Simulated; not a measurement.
# CH₅ (doublet): SPW92, PBE, r2SCAN, PBE0, B3LYP, BHLYP, wB97M-V, B2PLYP, RPA-PBE over a scan of the distance C1–H5 along a hydrogen transfer, 6-31G, part 2 of 3

Gaussian basis; 6-31G, all electrons in the functionals, frozen cores in the correlation of double hybrids and RPA. The steps go on from the part before.

### 13 PBE0, 1.169 Å

File in.yaml:

```yaml
crystal:
  periodic: [false, false, false]
  atoms:
    - {symbol: C, position_ang: [-0.129663, 0.000000, 0.000000]}
    - {symbol: H, position_ang: [-0.492868, 1.027301, 0.000000]}
    - {symbol: H, position_ang: [-0.492868, -0.513650, 0.889668]}
    - {symbol: H, position_ang: [-0.492868, -0.513650, -0.889669]}
    - {symbol: H, position_ang: [1.039337, 0.000000, 0.000000]}
    - {symbol: H, position_ang: [1.984337, 0.000000, 0.000000]}
basis:
  gaussian: {orbitals: 6-31G}
magnetization: {spin_polarized: true, initial_magnetization: 1}
hamiltonian: {xc: {name: PBE0}}
output: {orbitals: {seedname: orbitals}}
```

Started as:

```
> dft run in.yaml --threads 1 --pin off --events-out ev --progress --plain --max-ram 2393MiB
```

What it wrote (excerpt; [...] marks lines left out):

```text
Functional definition: PBE0
  name "PBE0"
  cite "Adamo & Barone, J. Chem. Phys. 110, 6158 (1999) doi:10.1063/1.478522"
  cite "Perdew, Burke & Ernzerhof, Phys. Rev. Lett. 77, 3865 (1996) doi:10.1103/PhysRevLett.77.3865"
  parent pbe
[...]
287 factors; integrals over basis functions are off by at most 5.2e-4 eV
[...]
mean field -1113.68333046 eV, -40.9271075128 hartree, gradient 6.0e-5 eV, S^2 0.755323; 0 other end points of the search recorded, 0 dependent functions left out
reference -1113.68334511 eV, -40.9271080510 hartree; 6, 5 occupied and 13, 14 virtual orbitals, 287 factors
Total energy: -1113.68334511 eV, -40.9271080510 hartree
```

Run time: 0.45 s. Hardware: 1 thread of Arm Neoverse V1, shared host.

From the report: ⟨S²⟩ of the determinant 0.755 (pure doublet: 0.75).

From 1.090 Å: +12.9 meV.

Orbitals, density, ELF and potential are computed afterwards from the orbital file.

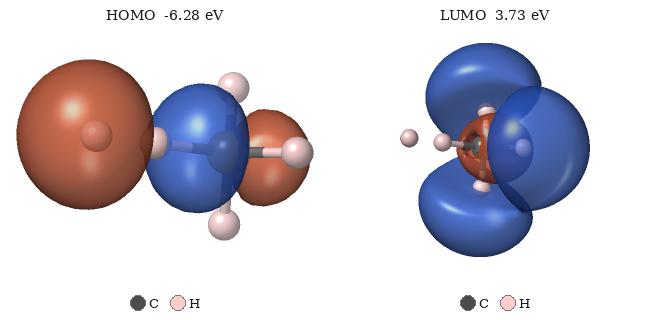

PBE0/6-31G orbitals (alpha spin) near the gap, drawn at the value that encloses 70 % of each; the two colours are the two signs.

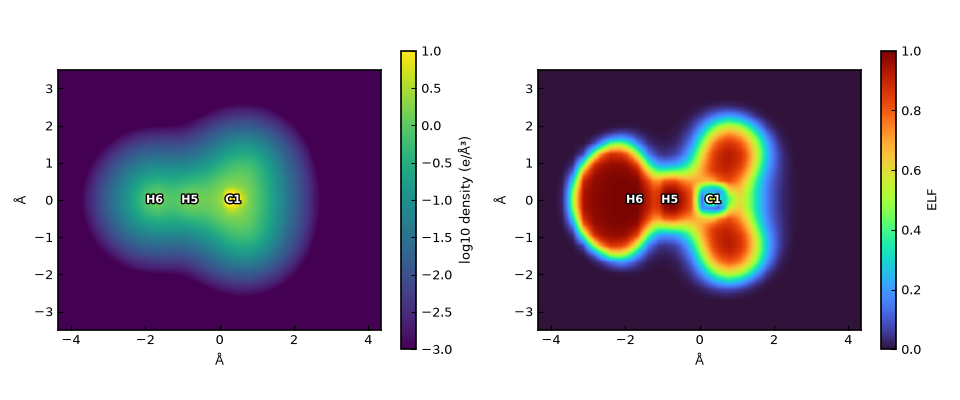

Density (left) and ELF (right) in a plane through or near 3 of the atoms.

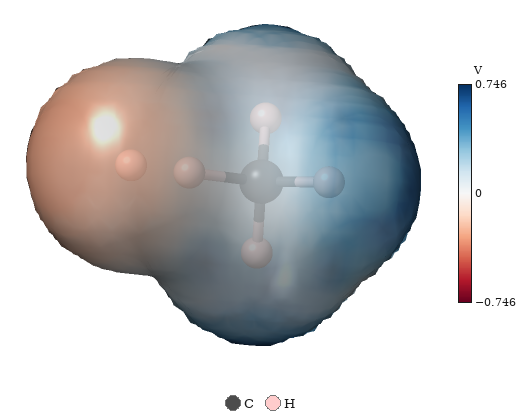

Electrostatic potential on the surface of density 0.002 e/bohr³; red is low, blue high. It runs from -0.31 to 0.75 V.

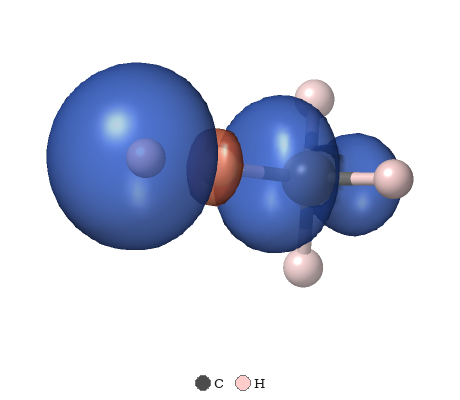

Spin density at ±0.04 e/Å³ (alpha excess blue, beta excess red).

### 14 B3LYP, 1.090 Å

File in.yaml:

```yaml
crystal:
  periodic: [false, false, false]
  atoms:
    - {symbol: C, position_ang: [-0.124970, 0.000000, 0.000000]}
    - {symbol: H, position_ang: [-0.488176, 1.027301, 0.000000]}
    - {symbol: H, position_ang: [-0.488176, -0.513650, 0.889668]}
    - {symbol: H, position_ang: [-0.488176, -0.513650, -0.889669]}
    - {symbol: H, position_ang: [0.964647, 0.000000, 0.000000]}
    - {symbol: H, position_ang: [1.989030, 0.000000, 0.000000]}
basis:
  gaussian: {orbitals: 6-31G}
magnetization: {spin_polarized: true, initial_magnetization: 1}
hamiltonian: {xc: {name: B3LYP}}
```

Same command.

What it wrote (excerpt; [...] marks lines left out):

```text
Functional definition: B3LYP
  name "B3LYP"
  cite "Stephens, Devlin, Chabalowski & Frisch, J. Phys. Chem. 98, 11623 (1994) doi:10.1021/j100096a001"
  cite "Becke, Phys. Rev. A 38, 3098 (1988) doi:10.1103/PhysRevA.38.3098"
  cite "Lee, Yang & Parr, Phys. Rev. B 37, 785 (1988) doi:10.1103/PhysRevB.37.785"
  cite "Vosko, Wilk & Nusair, Can. J. Phys. 58, 1200 (1980) doi:10.1139/p80-159"
[...]
287 factors; integrals over basis functions are off by at most 4.4e-4 eV
[...]
mean field -1115.46536874 eV, -40.9925962118 hartree, gradient 4.9e-5 eV, S^2 0.753142; 0 other end points of the search recorded, 0 dependent functions left out
reference -1115.46552069 eV, -40.9926017956 hartree; 6, 5 occupied and 13, 14 virtual orbitals, 287 factors
Total energy: -1115.46552069 eV, -40.9926017956 hartree
```

Run time: 0.48 s. Hardware: 1 thread of Arm Neoverse V1, shared host.

From the report: ⟨S²⟩ of the determinant 0.753 (pure doublet: 0.75).

### 15 B3LYP, 1.130 Å

File in.yaml:

```yaml
crystal:
  periodic: [false, false, false]
  atoms:
    - {symbol: C, position_ang: [-0.127357, 0.000000, 0.000000]}
    - {symbol: H, position_ang: [-0.490563, 1.027301, 0.000000]}
    - {symbol: H, position_ang: [-0.490563, -0.513650, 0.889668]}
    - {symbol: H, position_ang: [-0.490563, -0.513650, -0.889669]}
    - {symbol: H, position_ang: [1.002643, 0.000000, 0.000000]}
    - {symbol: H, position_ang: [1.986643, 0.000000, 0.000000]}
basis:
  gaussian: {orbitals: 6-31G}
magnetization: {spin_polarized: true, initial_magnetization: 1}
hamiltonian: {xc: {name: B3LYP}}
```

Launched as before.

What it wrote (excerpt; [...] marks lines left out):

```text
Functional definition: B3LYP
  name "B3LYP"
  cite "Stephens, Devlin, Chabalowski & Frisch, J. Phys. Chem. 98, 11623 (1994) doi:10.1021/j100096a001"
  cite "Becke, Phys. Rev. A 38, 3098 (1988) doi:10.1103/PhysRevA.38.3098"
  cite "Lee, Yang & Parr, Phys. Rev. B 37, 785 (1988) doi:10.1103/PhysRevB.37.785"
  cite "Vosko, Wilk & Nusair, Can. J. Phys. 58, 1200 (1980) doi:10.1139/p80-159"
[...]
287 factors; integrals over basis functions are off by at most 4.8e-4 eV
[...]
mean field -1115.48082357 eV, -40.9931641661 hartree, gradient 5.2e-5 eV, S^2 0.753799; 0 other end points of the search recorded, 0 dependent functions left out
reference -1115.48097564 eV, -40.9931697545 hartree; 6, 5 occupied and 13, 14 virtual orbitals, 287 factors
Total energy: -1115.48097564 eV, -40.9931697545 hartree
```

Wall time 0.48 s (1 thread of Arm Neoverse V1, shared host).

From the report: ⟨S²⟩ of the determinant 0.754 (pure doublet: 0.75).

From 1.090 Å: -15.5 meV.

### 16 B3LYP, 1.169 Å

File in.yaml:

```yaml
crystal:
  periodic: [false, false, false]
  atoms:
    - {symbol: C, position_ang: [-0.129663, 0.000000, 0.000000]}
    - {symbol: H, position_ang: [-0.492868, 1.027301, 0.000000]}
    - {symbol: H, position_ang: [-0.492868, -0.513650, 0.889668]}
    - {symbol: H, position_ang: [-0.492868, -0.513650, -0.889669]}
    - {symbol: H, position_ang: [1.039337, 0.000000, 0.000000]}
    - {symbol: H, position_ang: [1.984337, 0.000000, 0.000000]}
basis:
  gaussian: {orbitals: 6-31G}
magnetization: {spin_polarized: true, initial_magnetization: 1}
hamiltonian: {xc: {name: B3LYP}}
```

Same command.

What it wrote (excerpt; [...] marks lines left out):

```text
Functional definition: B3LYP
  name "B3LYP"
  cite "Stephens, Devlin, Chabalowski & Frisch, J. Phys. Chem. 98, 11623 (1994) doi:10.1021/j100096a001"
  cite "Becke, Phys. Rev. A 38, 3098 (1988) doi:10.1103/PhysRevA.38.3098"
  cite "Lee, Yang & Parr, Phys. Rev. B 37, 785 (1988) doi:10.1103/PhysRevB.37.785"
  cite "Vosko, Wilk & Nusair, Can. J. Phys. 58, 1200 (1980) doi:10.1139/p80-159"
[...]
287 factors; integrals over basis functions are off by at most 5.2e-4 eV
[...]
mean field -1115.46836638 eV, -40.9927063730 hartree, gradient 5.3e-5 eV, S^2 0.754450; 0 other end points of the search recorded, 0 dependent functions left out
reference -1115.46851862 eV, -40.9927119677 hartree; 6, 5 occupied and 13, 14 virtual orbitals, 287 factors
Total energy: -1115.46851862 eV, -40.9927119677 hartree
```

Wall time 0.48 s (1 thread of Arm Neoverse V1, shared host).

From the report: ⟨S²⟩ of the determinant 0.754 (pure doublet: 0.75).

From 1.090 Å: -3.0 meV.

### 17 BHLYP, 1.090 Å

File in.yaml:

```yaml
crystal:
  periodic: [false, false, false]
  atoms:
    - {symbol: C, position_ang: [-0.124970, 0.000000, 0.000000]}
    - {symbol: H, position_ang: [-0.488176, 1.027301, 0.000000]}
    - {symbol: H, position_ang: [-0.488176, -0.513650, 0.889668]}
    - {symbol: H, position_ang: [-0.488176, -0.513650, -0.889669]}
    - {symbol: H, position_ang: [0.964647, 0.000000, 0.000000]}
    - {symbol: H, position_ang: [1.989030, 0.000000, 0.000000]}
basis:
  gaussian: {orbitals: 6-31G}
magnetization: {spin_polarized: true, initial_magnetization: 1}
hamiltonian: {xc: {name: BHLYP}}
```

Same command.

What it wrote (excerpt; [...] marks lines left out):

```text
Functional definition: BHLYP
  name "BHLYP"
  cite "Becke, J. Chem. Phys. 98, 1372 (1993) doi:10.1063/1.464304"
  cite "Becke, Phys. Rev. A 38, 3098 (1988) doi:10.1103/PhysRevA.38.3098"
  cite "Lee, Yang & Parr, Phys. Rev. B 37, 785 (1988) doi:10.1103/PhysRevB.37.785"
[...]
287 factors; integrals over basis functions are off by at most 4.4e-4 eV
[...]
mean field -1114.27844687 eV, -40.9489776375 hartree, gradient 1.9e-5 eV, S^2 0.755416; 0 other end points of the search recorded, 0 dependent functions left out
reference -1114.27854991 eV, -40.9489814239 hartree; 6, 5 occupied and 13, 14 virtual orbitals, 287 factors
Total energy: -1114.27854991 eV, -40.9489814239 hartree
```

It took 0.45 s on 1 thread of Arm Neoverse V1, shared host.

From the report: ⟨S²⟩ of the determinant 0.755 (pure doublet: 0.75).

### 18 BHLYP, 1.130 Å

File in.yaml:

```yaml
crystal:
  periodic: [false, false, false]
  atoms:
    - {symbol: C, position_ang: [-0.127357, 0.000000, 0.000000]}
    - {symbol: H, position_ang: [-0.490563, 1.027301, 0.000000]}
    - {symbol: H, position_ang: [-0.490563, -0.513650, 0.889668]}
    - {symbol: H, position_ang: [-0.490563, -0.513650, -0.889669]}
    - {symbol: H, position_ang: [1.002643, 0.000000, 0.000000]}
    - {symbol: H, position_ang: [1.986643, 0.000000, 0.000000]}
basis:
  gaussian: {orbitals: 6-31G}
magnetization: {spin_polarized: true, initial_magnetization: 1}
hamiltonian: {xc: {name: BHLYP}}
```

Same command.

What it wrote (excerpt; [...] marks lines left out):

```text
Functional definition: BHLYP
  name "BHLYP"
  cite "Becke, J. Chem. Phys. 98, 1372 (1993) doi:10.1063/1.464304"
  cite "Becke, Phys. Rev. A 38, 3098 (1988) doi:10.1103/PhysRevA.38.3098"
  cite "Lee, Yang & Parr, Phys. Rev. B 37, 785 (1988) doi:10.1103/PhysRevB.37.785"
[...]
287 factors; integrals over basis functions are off by at most 4.8e-4 eV
[...]
mean field -1114.27640260 eV, -40.9489025119 hartree, gradient 7.8e-5 eV, S^2 0.756754; 0 other end points of the search recorded, 0 dependent functions left out
reference -1114.27650574 eV, -40.9489063023 hartree; 6, 5 occupied and 13, 14 virtual orbitals, 287 factors
Total energy: -1114.27650574 eV, -40.9489063023 hartree
```

It took 0.45 s on 1 thread of Arm Neoverse V1, shared host.

From the report: ⟨S²⟩ of the determinant 0.757 (pure doublet: 0.75).

From 1.090 Å: +2.0 meV.

### 19 BHLYP, 1.169 Å

File in.yaml:

```yaml
crystal:
  periodic: [false, false, false]
  atoms:
    - {symbol: C, position_ang: [-0.129663, 0.000000, 0.000000]}
    - {symbol: H, position_ang: [-0.492868, 1.027301, 0.000000]}
    - {symbol: H, position_ang: [-0.492868, -0.513650, 0.889668]}
    - {symbol: H, position_ang: [-0.492868, -0.513650, -0.889669]}
    - {symbol: H, position_ang: [1.039337, 0.000000, 0.000000]}
    - {symbol: H, position_ang: [1.984337, 0.000000, 0.000000]}
basis:
  gaussian: {orbitals: 6-31G}
magnetization: {spin_polarized: true, initial_magnetization: 1}
hamiltonian: {xc: {name: BHLYP}}
```

Launched as before.

What it wrote (excerpt; [...] marks lines left out):

```text
Functional definition: BHLYP
  name "BHLYP"
  cite "Becke, J. Chem. Phys. 98, 1372 (1993) doi:10.1063/1.464304"
  cite "Becke, Phys. Rev. A 38, 3098 (1988) doi:10.1103/PhysRevA.38.3098"
  cite "Lee, Yang & Parr, Phys. Rev. B 37, 785 (1988) doi:10.1103/PhysRevB.37.785"
[...]
287 factors; integrals over basis functions are off by at most 5.2e-4 eV
[...]
mean field -1114.24966520 eV, -40.9479199305 hartree, gradient 2.4e-5 eV, S^2 0.758112; 0 other end points of the search recorded, 0 dependent functions left out
reference -1114.24976847 eV, -40.9479237256 hartree; 6, 5 occupied and 13, 14 virtual orbitals, 287 factors
Total energy: -1114.24976847 eV, -40.9479237256 hartree
```

Run time: 0.45 s. Hardware: 1 thread of Arm Neoverse V1, shared host.

From the report: ⟨S²⟩ of the determinant 0.758 (pure doublet: 0.75).

From 1.090 Å: +28.8 meV.

### 20 wB97M-V, 1.090 Å

File in.yaml:

```yaml
crystal:
  periodic: [false, false, false]
  atoms:
    - {symbol: C, position_ang: [-0.124970, 0.000000, 0.000000]}
    - {symbol: H, position_ang: [-0.488176, 1.027301, 0.000000]}
    - {symbol: H, position_ang: [-0.488176, -0.513650, 0.889668]}
    - {symbol: H, position_ang: [-0.488176, -0.513650, -0.889669]}
    - {symbol: H, position_ang: [0.964647, 0.000000, 0.000000]}
    - {symbol: H, position_ang: [1.989030, 0.000000, 0.000000]}
basis:
  gaussian: {orbitals: 6-31G}
magnetization: {spin_polarized: true, initial_magnetization: 1}
hamiltonian: {xc: {name: wB97M-V}}
output: {orbitals: {seedname: orbitals}}
```

Launched as before.

What it wrote (excerpt; [...] marks lines left out):

```text
Functional definition: wB97M-V
  name "wB97M-V"
  cite "Mardirossian & Head-Gordon, J. Chem. Phys. 144, 214110 (2016) doi:10.1063/1.4952647"
  cite "Becke, J. Chem. Phys. 107, 8554 (1997) doi:10.1063/1.475007"
  cite "Vydrov & Van Voorhis, J. Chem. Phys. 133, 244103 (2010) doi:10.1063/1.3521275"
  # Of w^i u^j: cxij and so on, Table III.
[...]
  gx(w, u) = 1 - cx + cx01*u + cx10*w
[...]
287 factors; integrals over basis functions are off by at most 4.4e-4 eV
104 factors; integrals over basis functions are off by at most 4.2e-6 eV
[...]
mean field -1113.82671171 eV, -40.9323766764 hartree, gradient 8.4e-6 eV, S^2 0.752563; 0 other end points of the search recorded, 0 dependent functions left out
reference -1113.82673269 eV, -40.9323774475 hartree; 6, 5 occupied and 13, 14 virtual orbitals, 287 factors
Total energy: -1113.82673269 eV, -40.9323774475 hartree
```

Run time: 2.1 s. Hardware: 1 thread of Arm Neoverse V1, shared host.

From the report: ⟨S²⟩ of the determinant 0.753 (pure doublet: 0.75).

### 21 wB97M-V, 1.130 Å

File in.yaml:

```yaml
crystal:
  periodic: [false, false, false]
  atoms:
    - {symbol: C, position_ang: [-0.127357, 0.000000, 0.000000]}
    - {symbol: H, position_ang: [-0.490563, 1.027301, 0.000000]}
    - {symbol: H, position_ang: [-0.490563, -0.513650, 0.889668]}
    - {symbol: H, position_ang: [-0.490563, -0.513650, -0.889669]}
    - {symbol: H, position_ang: [1.002643, 0.000000, 0.000000]}
    - {symbol: H, position_ang: [1.986643, 0.000000, 0.000000]}
basis:
  gaussian: {orbitals: 6-31G}
magnetization: {spin_polarized: true, initial_magnetization: 1}
hamiltonian: {xc: {name: wB97M-V}}
output: {forces: true, orbitals: {seedname: orbitals}}
```

Same command.

What it wrote:

```text
Functional definition: wB97M-V
  name "wB97M-V"
  cite "Mardirossian & Head-Gordon, J. Chem. Phys. 144, 214110 (2016) doi:10.1063/1.4952647"
  cite "Becke, J. Chem. Phys. 107, 8554 (1997) doi:10.1063/1.475007"
  cite "Vydrov & Van Voorhis, J. Chem. Phys. 133, 244103 (2010) doi:10.1063/1.3521275"
  # Of w^i u^j: cxij and so on, Table III.
  parameter omega = 0.3/bohr
  parameter cx = 0.15
  parameter cx01 = 1.007
  parameter cx10 = 0.259
  parameter css00 = 0.443
  parameter css04 = -1.437
  parameter css10 = -4.535
  parameter css20 = -3.390
  parameter css43 = 4.278
  parameter cos00 = 1.000
  parameter cos10 = 1.358
  parameter cos20 = 2.924
  parameter cos21 = -8.812
  parameter cos60 = -1.390
  parameter cos61 = 9.142
  parameter b = 6.0
  parameter c = 0.01
  gx(w, u) = 1 - cx + cx01*u + cx10*w
  gss(w, u) = css00 + css04*u^4 + css10*w + css20*w^2 + css43*w^4*u^3
  gos(w, u) = cos00 + cos10*w + (cos20 + cos21*u)*w^2 + (cos60 + cos61*u)*w^6
  exchange = spin_sum(e_x_unif_sr(omega)*gx(b97_w, b97_u_x)) + cx*exact_x_sr(omega) + exact_x_lr(omega)
  correlation = spin_sum(e_c_pw_mod_same_spin*gss(b97_w, b97_u_same))
      + integral(e_c_pw_mod_opposite_spin*gos(b97_w_opposite, b97_u_opposite)) + vv10(b, c)
287 factors; integrals over basis functions are off by at most 4.8e-4 eV
104 factors; integrals over basis functions are off by at most 4.4e-6 eV
mean field evaluation 1: about -1112.5688 eV, gradient 1.6e1 eV
mean field evaluation 2: about -1113.2182 eV, gradient 1.1e1 eV
mean field evaluation 4: about -1113.8432 eV, gradient 2.3e-1 eV
mean field evaluation 8: about -1113.8351 eV, gradient 9.3e-3 eV
mean field -1113.83513932 eV, -40.9326863855 hartree, gradient 7.2e-6 eV, S^2 0.753140; 0 other end points of the search recorded, 0 dependent functions left out
the calculation of the forces begins
reference -1113.83516032 eV, -40.9326871573 hartree; 6, 5 occupied and 13, 14 virtual orbitals, 287 factors
Total energy: -1113.83516032 eV, -40.9326871573 hartree
Atom 0 at    -0.127357     0.000000     0.000000 Å, force    -2.043938    -0.000063    -0.000000 eV/Å
Atom 1 at    -0.490563     1.027301     0.000000 Å, force     0.151232     0.155590     0.000000 eV/Å
Atom 2 at    -0.490563    -0.513650     0.889668 Å, force     0.151168    -0.077781     0.134738 eV/Å
Atom 3 at    -0.490563    -0.513650    -0.889669 Å, force     0.151168    -0.077781    -0.134738 eV/Å
Atom 4 at     1.002643     0.000000     0.000000 Å, force    -0.187039    -0.000002     0.000000 eV/Å
Atom 5 at     1.986643     0.000000     0.000000 Å, force     1.777409     0.000036     0.000000 eV/Å
Dipole moment:    -0.135567    -0.000000     0.000000 e Å
```

It took 2.6 s on 1 thread of Arm Neoverse V1, shared host.

From the report: ⟨S²⟩ of the determinant 0.753 (pure doublet: 0.75).

From 1.090 Å: -8.4 meV.

### 22 wB97M-V, 1.169 Å

File in.yaml:

```yaml
crystal:
  periodic: [false, false, false]
  atoms:
    - {symbol: C, position_ang: [-0.129663, 0.000000, 0.000000]}
    - {symbol: H, position_ang: [-0.492868, 1.027301, 0.000000]}
    - {symbol: H, position_ang: [-0.492868, -0.513650, 0.889668]}
    - {symbol: H, position_ang: [-0.492868, -0.513650, -0.889669]}
    - {symbol: H, position_ang: [1.039337, 0.000000, 0.000000]}
    - {symbol: H, position_ang: [1.984337, 0.000000, 0.000000]}
basis:
  gaussian: {orbitals: 6-31G}
magnetization: {spin_polarized: true, initial_magnetization: 1}
hamiltonian: {xc: {name: wB97M-V}}
output: {orbitals: {seedname: orbitals}}
```

The command is unchanged.

What it wrote (excerpt; [...] marks lines left out):

```text
Functional definition: wB97M-V
  name "wB97M-V"
  cite "Mardirossian & Head-Gordon, J. Chem. Phys. 144, 214110 (2016) doi:10.1063/1.4952647"
  cite "Becke, J. Chem. Phys. 107, 8554 (1997) doi:10.1063/1.475007"
  cite "Vydrov & Van Voorhis, J. Chem. Phys. 133, 244103 (2010) doi:10.1063/1.3521275"
  # Of w^i u^j: cxij and so on, Table III.
[...]
  gx(w, u) = 1 - cx + cx01*u + cx10*w
[...]
287 factors; integrals over basis functions are off by at most 5.2e-4 eV
104 factors; integrals over basis functions are off by at most 4.6e-6 eV
[...]
mean field -1113.81659560 eV, -40.9320049164 hartree, gradient 7.8e-6 eV, S^2 0.753714; 0 other end points of the search recorded, 0 dependent functions left out
reference -1113.81661662 eV, -40.9320056889 hartree; 6, 5 occupied and 13, 14 virtual orbitals, 287 factors
Total energy: -1113.81661662 eV, -40.9320056889 hartree
```

It took 2.1 s on 1 thread of Arm Neoverse V1, shared host.

From the report: ⟨S²⟩ of the determinant 0.754 (pure doublet: 0.75).

From 1.090 Å: +10.1 meV.

### 23 B2PLYP, 1.090 Å

File in.yaml:

```yaml
crystal:
  periodic: [false, false, false]
  atoms:
    - {symbol: C, position_ang: [-0.124970, 0.000000, 0.000000]}
    - {symbol: H, position_ang: [-0.488176, 1.027301, 0.000000]}
    - {symbol: H, position_ang: [-0.488176, -0.513650, 0.889668]}
    - {symbol: H, position_ang: [-0.488176, -0.513650, -0.889669]}
    - {symbol: H, position_ang: [0.964647, 0.000000, 0.000000]}
    - {symbol: H, position_ang: [1.989030, 0.000000, 0.000000]}
basis:
  gaussian: {orbitals: 6-31G}
magnetization: {spin_polarized: true, initial_magnetization: 1}
hamiltonian: {xc: {name: B2PLYP}}
correlation: {electrons: outside_noble_gas}
```

The command is unchanged.

What it wrote (excerpt; [...] marks lines left out):

```text
Functional definition: B2PLYP
  name "B2PLYP"
  cite "Grimme, J. Chem. Phys. 124, 034108 (2006) doi:10.1063/1.2148954"
  cite "Becke, Phys. Rev. A 38, 3098 (1988) doi:10.1103/PhysRevA.38.3098"
  cite "Lee, Yang & Parr, Phys. Rev. B 37, 785 (1988) doi:10.1103/PhysRevB.37.785"
[...]
287 factors; integrals over basis functions are off by at most 4.4e-4 eV
[...]
mean field -1112.01390072 eV, -40.8657571014 hartree, gradient 2.0e-6 eV, S^2 0.756038; 0 other end points of the search recorded, 0 dependent functions left out
1 core orbitals not correlated: weight in the atoms' cores, before any rotation towards them, 1.000 or more for the frozen orbitals, at most 0.000 for the correlated occupied ones
reference -1112.01399730 eV, -40.8657606506 hartree; 5, 4 occupied and 13, 14 virtual orbitals, 287 factors
second order -3.42483924 eV of doubles, -0.00000000 eV of singles
Total energy: -1112.93870390 eV, -40.8997429912 hartree
```

It took 0.51 s on 1 thread of Arm Neoverse V1, shared host.

From the report: ⟨S²⟩ of the determinant 0.756 (pure doublet: 0.75).

### 24 B2PLYP, 1.130 Å

File in.yaml:

```yaml
crystal:
  periodic: [false, false, false]
  atoms:
    - {symbol: C, position_ang: [-0.127357, 0.000000, 0.000000]}
    - {symbol: H, position_ang: [-0.490563, 1.027301, 0.000000]}
    - {symbol: H, position_ang: [-0.490563, -0.513650, 0.889668]}
    - {symbol: H, position_ang: [-0.490563, -0.513650, -0.889669]}
    - {symbol: H, position_ang: [1.002643, 0.000000, 0.000000]}
    - {symbol: H, position_ang: [1.986643, 0.000000, 0.000000]}
basis:
  gaussian: {orbitals: 6-31G}
magnetization: {spin_polarized: true, initial_magnetization: 1}
hamiltonian: {xc: {name: B2PLYP}}
correlation: {electrons: outside_noble_gas}
```

The command is unchanged.

What it wrote (excerpt; [...] marks lines left out):

```text
Functional definition: B2PLYP
  name "B2PLYP"
  cite "Grimme, J. Chem. Phys. 124, 034108 (2006) doi:10.1063/1.2148954"
  cite "Becke, Phys. Rev. A 38, 3098 (1988) doi:10.1103/PhysRevA.38.3098"
  cite "Lee, Yang & Parr, Phys. Rev. B 37, 785 (1988) doi:10.1103/PhysRevB.37.785"
[...]
287 factors; integrals over basis functions are off by at most 4.8e-4 eV
[...]
mean field -1112.00753556 eV, -40.8655231860 hartree, gradient 2.7e-6 eV, S^2 0.757625; 0 other end points of the search recorded, 0 dependent functions left out
1 core orbitals not correlated: weight in the atoms' cores, before any rotation towards them, 1.000 or more for the frozen orbitals, at most 0.000 for the correlated occupied ones
reference -1112.00763226 eV, -40.8655267396 hartree; 5, 4 occupied and 13, 14 virtual orbitals, 287 factors
second order -3.45142525 eV of doubles, -0.00000000 eV of singles
Total energy: -1112.93951707 eV, -40.8997728749 hartree
```

Run time: 0.54 s. Hardware: 1 thread of Arm Neoverse V1, shared host.

From the report: ⟨S²⟩ of the determinant 0.758 (pure doublet: 0.75).

From 1.090 Å: -0.8 meV.

(Continued in part 3 of 3.)
